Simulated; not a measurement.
# Run report: TiO$_{2}$, single-point calculation

- system: TiO$_{2}$ (P1, 6 atoms in the cell)
- method: DFT, PBE, plane waves, PAW, Ueff = 4 eV on Ti d, no spin polarisation

The structure derives from an entry of the Crystallography Open Database. Some settings of this run were made unusual or wrong on purpose.

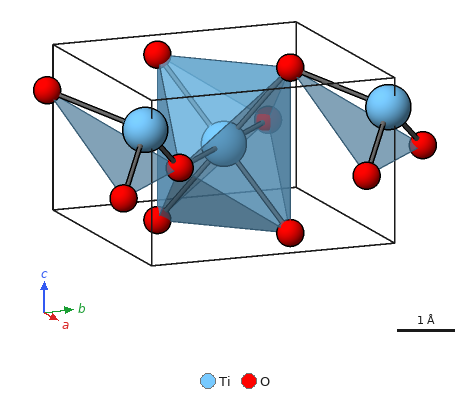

**Figure 1.** The input geometry (polyhedral view of the cell of the calculation, seen slightly off an axis; polyhedra are completed across the faces of the cell). An atom can appear more than once, as a periodic image.

### Input file
```yaml
crystal:
  lattice:
    - [4.640382412, 0.0, 0.0]
    - [0.0, 4.640382412, 0.0]
    - [0.0, 0.0, 3.0063836717]
  atoms:
    - { symbol: Ti, position: [-0.0646498442, 0.0, -0.1995753255] }
    - { symbol: Ti, position: [0.5, 0.5, 0.5] }
    - { symbol: O, position: [0.3056475955, 0.3056475955, 0.0] }
    - { symbol: O, position: [0.1943524045, 0.8056475955, 0.5] }
    - { symbol: O, position: [0.6943524045, 0.6943524045, 0.0] }
    - { symbol: O, position: [0.8056475955, 0.1943524045, 0.5] }
basis:
  ecutwfc: 420
kpoints:
  mp_grid: { grid: [1, 1, 1] }
hamiltonian:
  xc: pbe
  hubbard: { sites: [{ species: Ti, l: d, u_eff: 4.0 }] }
scf:
  occupations: { method: gaussian, width: 0.05 }
  max_iter: 80
output:
  forces: true
  eigenvalues: true
  stress: true
```

Hardware: 2 threads of Intel Xeon @ 2.50GHz (Skylake/Cascade Lake), 189 GiB of memory available, shared host.

Run as:
```bash
dft run input.yaml --threads 2 --pin off --max-ram 5120MiB --backend cpu --events-out ev --progress --plain --runs-dir out
```

### What the program printed
```
Ti: projections on atomic orbitals take those of the free atom [Ne] 3s2 3p6 3d2 4s2, of charge +0.00 (hamiltonian.pseudopotentials.projection_atoms); the dataset's partial waves leave at most 4.1e-7 of an orbital's norm unspanned inside its sphere
O: projections on atomic orbitals take those of the free atom [He] 2s2 2p4, of charge +0.00 (hamiltonian.pseudopotentials.projection_atoms); the dataset's partial waves leave at most 1.9e-8 of an orbital's norm unspanned inside its sphere
Engine: dft, x86_64-unknown-linux-gnu
Pseudopotentials: kind: paw
Pseudopotential: Ti, paw, valence charge 12, recommended cutoff 420 eV (normal), Ti.paw
Pseudopotential: O, paw, valence charge 6, recommended cutoff 420 eV (normal), O.paw
Functional definition: PBE
  parameter kappa = 0.804
  parameter beta = 0.06672455060314922
  exchange = pbe_x(kappa = kappa, mu = beta*pi^2/3)
  correlation = pbe_c(beta = beta)
Crystal: 6 atoms, lattice volume = 64.737 Å³
Basis set: ecut = 420 eV, 1243 PW (Γ), exchange–correlation on 64×64×48 points (8 copies of the dense FFT grid, shifted against one another)
Bands: 30, of which v1, the nominal top of the filled ones, is band 24 counted from 1 (23 counted from 0)
Symmetry: 1 space group operations
Space group: P1 (ITA 1), of the structure as read, at distance tolerance 4.0e-5 Å
k-points: 1
Non-local potential: Ti, projectors of the file, l = 0: 3, l = 1: 2, l = 2: 3, l = 3: 1
Non-local potential: O, projectors of the file, l = 0: 2, l = 1: 2, l = 2: 1
PAW form: soft (Blöchl's): semilocal exchange-correlation on the pseudo side does not see the compensation charge
PAW one-centre angular grid: Ti, 590 points (default); XC on 64 Gauss nodes
PAW one-centre angular grid: O, 110 points (default); XC on 64 Gauss nodes
Initial density: superposition of atomic densities (chi_scale 0.1, normalization cell, long waves of neutral atoms under a Hubbard term (reshape's long-wave potential 0.02 eV rms, cloud 2.26 Å wide))
Initial wavefunctions: pseudopotential atomic-orbital guess
Functional: x = pbe(κ = 0.804, μ = 0.2195149727645171), c = pbe(β = 0.06672455060314922)
SCF iter   1: F=—  HF=-7265.916277 eV  |F-HF|=—  |Δ(HF+E_count)|=         —  Δρ=1.17e-1  dr2=8.55e0  ethr=3.10e-3  ⟨swp⟩=5.0  Hψ=108  notcnv=0
preconditioner: auto → Resta (q_TF=auto, 2.596 Å⁻¹)  ε∞=6.8  [insulator: Δε(μ)=3.306 eV  Ē_g=10.799 eV  σ=0.050 eV  W_gap=1.00  n_scr=18 (ndim 8)  ℏωp=26.1 eV  f_vac=0.000  D(μ)=0.00/eV (n_scr^D=0)  ε∞_Penn≈6.8]
SCF iter   2: F=—  HF=-7264.313762 eV  |F-HF|=—  |Δ(HF+E_count)|=    1.60e0  Δρ=6.21e-2  dr2=2.31e0  ethr=3.10e-3  ⟨swp⟩=3.0  Hψ=63  notcnv=0  defer=1
SCF iter   3: F=—  HF=-7264.142614 eV  |F-HF|=—  |Δ(HF+E_count)|=   1.71e-1  Δρ=3.41e-2  dr2=8.30e-1  ethr=3.10e-3  ⟨swp⟩=3.0  Hψ=47  notcnv=0  defer=1
SCF iter   4: F=—  HF=-7264.096744 eV  |F-HF|=—  |Δ(HF+E_count)|=   4.59e-2  Δρ=1.50e-2  dr2=1.34e-1  ethr=1.73e-3  ⟨swp⟩=2.0  Hψ=50  notcnv=0  defer=1
SCF iter   5: F=—  HF=-7264.104995 eV  |F-HF|=—  |Δ(HF+E_count)|=   8.25e-3  Δρ=6.45e-3  dr2=2.60e-2  ethr=2.80e-4  ⟨swp⟩=2.0  Hψ=48  notcnv=0  defer=1
SCF iter   6: F=—  HF=-7264.112027 eV  |F-HF|=—  |Δ(HF+E_count)|=   7.03e-3  Δρ=2.21e-3  dr2=3.52e-3  ethr=5.41e-5  ⟨swp⟩=2.0  Hψ=45  notcnv=0  defer=1
SCF iter   7: F=—  HF=-7264.114166 eV  |F-HF|=—  |Δ(HF+E_count)|=   2.14e-3  Δρ=1.48e-3  dr2=1.36e-3  ethr=7.33e-6  ⟨swp⟩=2.0  Hψ=47  notcnv=0  defer=1
SCF iter   8: F=—  HF=-7264.114257 eV  |F-HF|=—  |Δ(HF+E_count)|=   9.07e-5  Δρ=4.07e-4  dr2=9.63e-5  ethr=2.83e-6  ⟨swp⟩=2.0  Hψ=42  notcnv=0  defer=1
SCF iter   9: F=—  HF=-7264.114342 eV  |F-HF|=—  |Δ(HF+E_count)|=   8.54e-5  Δρ=1.63e-4  dr2=1.65e-5  ethr=2.01e-7  ⟨swp⟩=2.0  Hψ=46  notcnv=0  defer=1
SCF iter  10: F=—  HF=-7264.114348 eV  |F-HF|=—  |Δ(HF+E_count)|=   5.86e-6  Δρ=7.50e-5  dr2=3.40e-6  ethr=3.44e-8  ⟨swp⟩=2.0  Hψ=45  notcnv=0  defer=1
SCF iter  11: F=—  HF=-7264.114349 eV  |F-HF|=—  |Δ(HF+E_count)|=   1.06e-6  Δρ=3.00e-5  dr2=5.25e-7  ethr=7.09e-9  ⟨swp⟩=2.0  Hψ=43  notcnv=0  defer=1
SCF iter  12: F=-7264.114349 eV  HF=-7264.114349 eV  |F-HF|=3.38e-8  |Δ(HF+E_count)|=   2.44e-7  Δρ=1.05e-5  dr2=7.29e-8  ethr=2.08e-10  ⟨swp⟩=11.0  Hψ=135  notcnv=0
SCF 1 converged in 12 iterations: F = -7264.114349 eV  dr2 = 7.29e-8
  greatest PAW one-centre occupation: 0.999 electrons in one spin orbital (limit 2), on the Ti atom at site 1 (counted from 0), in its partial waves of l = 0
```

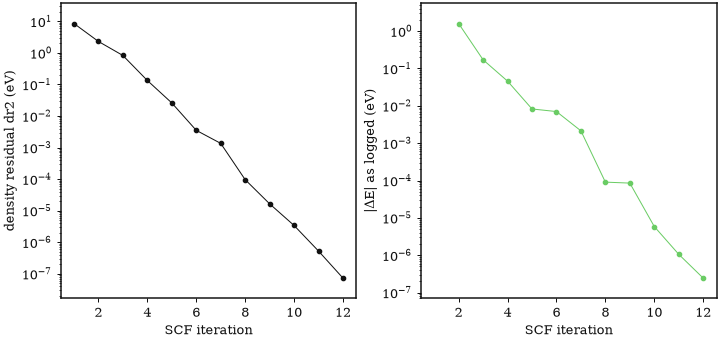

**Figure 2.** Convergence of the self-consistent field: density residual dr2 and size of the energy change against the SCF iteration. The residual falls at every step.

```
SCF converged after 12 iterations
Free energy (F): -7264.114349 eV
Harris-Foulkes:  -7264.114349 eV  (|F-HF|=3.38e-8)
Internal energy: -7264.114349 eV  (E = F + TS)
E sigma→0 (E₀):  -7264.114349 eV
Fermi energy:    10.704798 eV
--- Per-component energies (eV) ---
  E_band       = -398.089154
  E_kinetic    = 1268.799010
  E_local      = -3351.976964  (includes V_loc(G=0)·N_el)
  E_nonlocal   = 203.845399
  E_hartree    = 1294.535682
  E_xc         = -494.429046
  E_vxc        = -626.083138  (∫ρ·V_xc dr)
  E_hubbard    = 6.702944  (on-site DFT+U / exact-exchange correction)
  E_vhub       = 4.079934  (the Hubbard potential's part of the band-sum identity)
  E_paw        = -2729.206370  (= ΣΔE_a)
  E_vpaw       = -485.836425  (= ΣTr[D̂ρ^β])
  E_aug_tail   = 0.010516  (compensation charges beyond the density's cutoff)
  E_ewald      = -3462.395520
  E_smearing   = -0.000000  (= −TS)
  E_closure    = 0.000000  (closes the sum)
  Σ components = -7264.114349   (vs F -7264.114349, Δ=0.00e0)
--- Forces (eV/Å), atoms counted from 1 ---
  atom   1  Ti    10.78088505   -10.70041617    14.67084803
  atom   2  Ti    -5.04820735     1.06005667    -1.97374537
  atom   3  O      3.60947370     2.69246084     0.60649316
  atom   4  O     -0.53748441     0.27536133    -0.06083226
  atom   5  O     -2.21881101    -2.76922687     0.79457068
  atom   6  O     -6.58590355     9.44179936   -14.03795930
  max |Σ_I F_I| component: 6.25e-4 eV/Å
--- Stress (GPa, compression-positive) ---
       17.028004     -23.721936      20.870592
      -23.721936      33.621033     -31.648235
       20.870593     -31.648236      55.899993
  P = ⅓ Tr σ = 35.5163 GPa (355.163 kbar)
--- Band table (eV) ---
  k-point 0: bands = ["-48.7694", "-47.4036", "-25.3103", "-25.0685", "-25.0266", "-24.5714", "-23.5021", "-23.4338", "-9.0943", "-7.7711", "-6.8726", "-6.4897", "2.6936", "3.3313", "4.2572", "4.6037", "5.5209", "6.0041", "6.3940", "7.5687", "7.6357", "8.0998", "8.7399", "9.4201", "11.9895", "12.2008", "12.6743", "13.0720", "13.8968", "14.7151"]
Occupation matrices written to [file]
```

### Outcome

- outcome: converged
- space group (tolerance 0.01 Å): P1 (1)
- electrons treated: 48
- free energy: −7264.1143 eV
- Fermi energy: 10.705 eV
- gap on the k-point mesh: 2.57 eV
- pressure: 35.52 GPa
- largest force (length of the vector): 21.118 eV/Å
- wall time: 2.2 s (CPU time 3.4 s)
- peak memory: 0.3 GiB

A setting was made wrong on purpose: one k-point for a small cell (`kpoints.mp_grid.grid`). One point cannot sample the zone of a small cell. The run converged all the same; its numbers are those of the faulty input and shouldn't be used. So coarse a mesh can miss the band edges, so the true gap of this method can be much smaller, or zero.
